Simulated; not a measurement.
# Neighbours in MgTe₂, shell by shell

MgTe₂ (space group Pa3̄, No. 205), a = 7.087 Å. This is the relaxed structure, by r²SCAN.

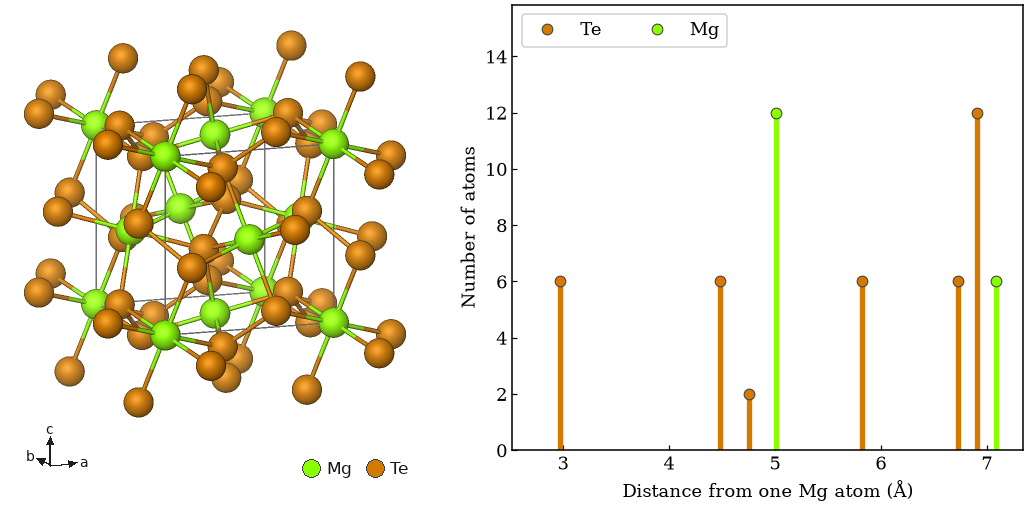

Counting outward from one Mg, the atoms come in shells: 6 Te at 2.97 Å, 6 Te at 4.49 Å, 2 Te at 4.76 Å and 12 Mg at 5.01 Å. These are the distances at which a pair distribution function of the crystal peaks. The nearest other Mg atoms lie 5.01 Å away, 1.69 times as far as the first shell.

| distance (Å) | element | atoms |
| --- | --- | --- |
| 2.968 | Te | 6 |
| 4.486 | Te | 6 |
| 4.756 | Te | 2 |
| 5.011 | Mg | 12 |
| 5.824 | Te | 6 |
| 6.726 | Te | 6 |
| 6.909 | Te | 12 |
| 7.087 | Mg | 6 |

The run says nothing on whether this crystal structure is the stable one.

Run time: 37 s on 4 threads of Arm Neoverse V2, shared host (cell relaxation, r2SCAN, MgTe2, 12 atoms, k-mesh 4×4×4, cutoff 500 eV).
